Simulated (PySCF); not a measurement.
**Run report: C₄H₁₀S, single-point calculation**

- system: C₄H₁₀S
- method: B3LYP/6-31G*, RKS (PySCF 2.14.0)

The geometry comes from this level: PBE0-D4/def2-TZVP.

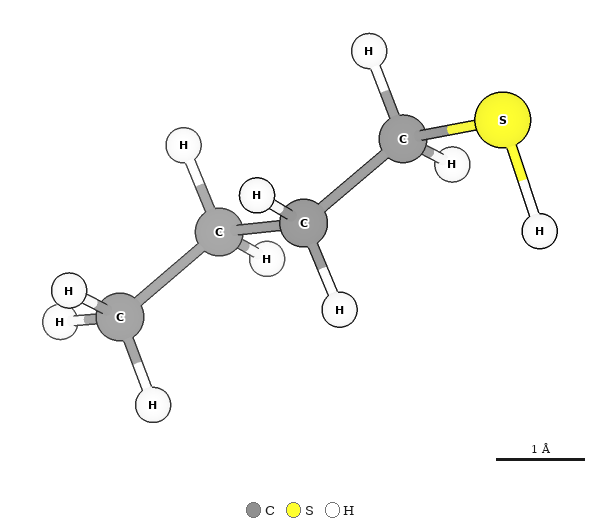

Fig. 1: The structure as given in the input (ball-and-stick view, seen at a tilt).

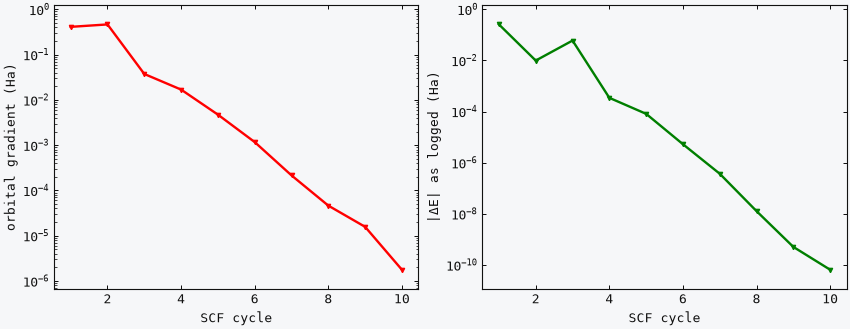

Fig. 2: Convergence of the self-consistent field: orbital gradient and size of the energy change against the SCF cycle. The residual falls almost steadily, with no more than small rises.

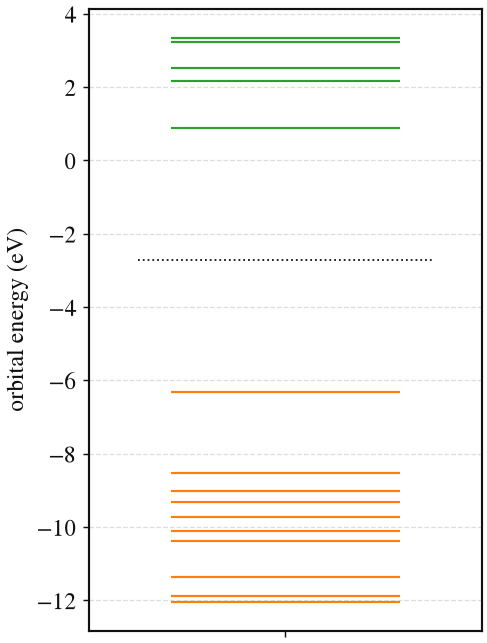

Fig. 3: Orbital energies near the frontier; the dotted line parts filled from empty levels, and levels within 0.02 eV of each other stand side by side. Highest filled −6.33 eV, lowest empty 0.89 eV, 7.22 eV apart.

The input and output of the run follow.

The input (run.py):
```python
from pyscf import gto, dft

mol = gto.Mole()
mol.atom = '''
C     -2.177500     0.034500     0.146000
C     -0.850100     0.015500    -0.592000
C      0.344200     0.092700     0.347100
C      1.667600     0.064700    -0.391700
S      3.123200     0.226900     0.673800
H     -2.257200    -0.810900     0.834800
H     -3.021300    -0.019300    -0.545300
H     -2.287200     0.949500     0.734500
H     -0.777800    -0.895400    -1.197500
H     -0.808900     0.852900    -1.298100
H      0.307500    -0.744500     1.054000
H      0.289500     1.004100     0.951200
H      1.740500     0.912500    -1.078900
H      1.763200    -0.840700    -0.995600
H      2.922200    -0.893000     1.387000
'''
mol.charge = 0
mol.verbose = 4
mol.max_memory = 1860
mol.basis = '6-31g*'
mol.build()

ks = dft.RKS(mol)
ks.xc = 'b3lyp'
ks.conv_tol = 1e-10
ks.grids.level = 5
ks.kernel()
if not ks.converged:
    ks = ks.newton().run(ks.mo_coeff, ks.mo_occ)

e_tot = ks.e_tot
print('E = %.10f Eh' % e_tot)
```

Command:
```bash
OMP_NUM_THREADS=1 python run.py
```

The program's output:
```
PySCF version 2.14.0

[INPUT] num. atoms = 15
[INPUT] num. electrons = 50
[INPUT] charge = 0
[INPUT] spin (= nelec alpha-beta = 2S) = 0
[INPUT] symmetry False subgroup None
[INPUT] Mole.unit = angstrom
[INPUT] Symbol           X                Y                Z      unit          X                Y                Z       unit  Magmom
[INPUT]  1 C     -2.177500000000   0.034500000000   0.146000000000 AA   -4.114878636240   0.065195551297   0.275900014186 Bohr   0.0
[INPUT]  2 C     -0.850100000000   0.015500000000  -0.592000000000 AA   -1.606456178493   0.029290754931  -1.118717865743 Bohr   0.0
[INPUT]  3 C      0.344200000000   0.092700000000   0.347100000000 AA    0.650443732075   0.175177611747   0.655923937837 Bohr   0.0
[INPUT]  4 C      1.667600000000   0.064700000000  -0.391700000000 AA    3.151307285325   0.122265280259  -0.740205722992 Bohr   0.0
[INPUT]  5 S      3.123200000000   0.226900000000   0.673800000000 AA    5.901992632242   0.428778857664   1.273297462732 Bohr   0.0
[INPUT]  6 H     -2.257200000000  -0.810900000000   0.834800000000 AA   -4.265489808368  -1.532378914410   1.577543368787 Bohr   0.0
[INPUT]  7 H     -3.021300000000  -0.019300000000  -0.545300000000 AA   -5.709429540148  -0.036471714204  -1.030467655725 Bohr   0.0
[INPUT]  8 H     -2.287200000000   0.949500000000   0.734500000000 AA   -4.322181592105   1.794294955275   1.388003838493 Bohr   0.0
[INPUT]  9 H     -0.777800000000  -0.895400000000  -1.197500000000 AA   -1.469828979687  -1.692060771936  -2.262947034167 Bohr   0.0
[INPUT] 10 H     -0.808900000000   0.852900000000  -1.298100000000 AA   -1.528599462161   1.611747411642  -2.453053482298 Bohr   0.0
[INPUT] 11 H      0.307500000000  -0.744500000000   1.054000000000 AA    0.581090783304  -1.406901099739   1.991771335292 Bohr   0.0
[INPUT] 12 H      0.289500000000   1.004100000000   0.951200000000 AA    0.547075713062   1.897474001676   1.797507489686 Bohr   0.0
[INPUT] 13 H      1.740500000000   0.912500000000  -1.078900000000 AA    3.289068319805   1.724375088666  -2.038825515793 Bohr   0.0
[INPUT] 14 H      1.763200000000  -0.840700000000  -0.995600000000 AA    3.331965102833  -1.588692752922  -1.881411329617 Bohr   0.0
[INPUT] 15 H      2.922200000000  -0.893000000000   1.387000000000 AA    5.522157681204  -1.687525429237   2.621050134772 Bohr   0.0

nuclear repulsion = 223.871496172096
number of shells = 52
number of NR pGTOs = 199
number of NR cGTOs = 94
basis = 6-31g*
ecp = {}

******** <class 'pyscf.dft.rks.RKS'> ********
method = RKS
initial guess = minao
damping factor = 0
level_shift factor = 0
DIIS = <class 'pyscf.scf.diis.CDIIS'>
diis_start_cycle = 1
diis_space = 8
diis_damp = 0
SCF conv_tol = 1e-10
SCF conv_tol_grad = None
SCF max_cycles = 50
direct_scf = True
direct_scf_tol = 1e-13
XC library pyscf.dft.libxc version 7.0.0
    S. Lehtola, C. Steigemann, M. J.T. Oliveira, and M. A.L. Marques.,  SoftwareX 7, 1–5 (2018)
XC functionals = b3lyp
    P. J. Stephens, F. J. Devlin, C. F. Chabalowski, and M. J. Frisch.,  J. Phys. Chem. 98, 11623 (1994)
radial grids:
    Treutler-Ahlrichs [JCP 102, 346 (1995); DOI:10.1063/1.469408] (M4) radial grids

becke partition: Becke, JCP 88, 2547 (1988); DOI:10.1063/1.454033
pruning grids: <function nwchem_prune>
grids dens level: 5
symmetrized grids: False
atomic radii adjust function: <function treutler_atomic_radii_adjust>
small_rho_cutoff = 0
Set gradient conv threshold to 1e-05
Initial guess from minao.
tot grids = 450360
init E= -556.840991618664
  HOMO = -0.279256653625792  LUMO = -0.0304128924791085  gap/eV = 6.77138
cycle= 1 E= -556.58450396282  delta_E= 0.256  |g|= 0.411  |ddm|= 3.27
  HOMO = -0.193338364359216  LUMO = 0.0557045340454261  gap/eV = 6.77680
cycle= 2 E= -556.574620089552  delta_E= 0.00988  |g|= 0.465  |ddm|=    1
  HOMO = -0.226782390421659  LUMO = 0.0353597284220593  gap/eV = 7.13325
cycle= 3 E= -556.634516971802  delta_E= -0.0599  |g|= 0.0374  |ddm|= 0.525
  HOMO = -0.234715860156851  LUMO = 0.0314191479417758  gap/eV = 7.24190
cycle= 4 E= -556.634861446898  delta_E= -0.000344  |g|= 0.0169  |ddm|= 0.0843
  HOMO = -0.232496901660953  LUMO = 0.0326393259279723  gap/eV = 7.21472
cycle= 5 E= -556.634942700797  delta_E= -8.13e-05  |g|= 0.00473  |ddm|= 0.0264
  HOMO = -0.232398259468078  LUMO = 0.0328403647310282  gap/eV = 7.21751
cycle= 6 E= -556.634947973516  delta_E= -5.27e-06  |g|= 0.00117  |ddm|= 0.00483
  HOMO = -0.232566738034914  LUMO = 0.0327186675561082  gap/eV = 7.21878
cycle= 7 E= -556.634948342899  delta_E= -3.69e-07  |g|= 0.000215  |ddm|= 0.00156
  HOMO = -0.232557550717267  LUMO = 0.0327213780064071  gap/eV = 7.21861
cycle= 8 E= -556.634948355615  delta_E= -1.27e-08  |g|= 4.62e-05  |ddm|= 0.000315
  HOMO = -0.232552591479802  LUMO = 0.0327234098570881  gap/eV = 7.21853
cycle= 9 E= -556.634948356121  delta_E= -5.06e-10  |g|= 1.57e-05  |ddm|= 5.79e-05
  HOMO = -0.232553248722733  LUMO = 0.0327232297521594  gap/eV = 7.21854
cycle= 10 E= -556.634948356186  delta_E= -6.48e-11  |g|= 1.77e-06  |ddm|= 1.52e-05
  HOMO = -0.232553522324919  LUMO = 0.0327231633087104  gap/eV = 7.21855
Extra cycle  E= -556.634948356186  delta_E= 2.27e-13  |g|= 1.67e-06  |ddm|= 4.64e-06
converged SCF energy = -556.634948356186
E = -556.6349483562 Eh
```

Summary:

- outcome: converged
- total energy: −556.634948 hartree
- basis functions: 94
- HOMO: −6.33 eV
- LUMO: 0.89 eV
- dipole moment: 1.91 D
- hardware: 1 thread of Arm Neoverse V2, 24 GiB of memory available, shared host
- wall time: 31 s
- peak memory: 0.49 GiB
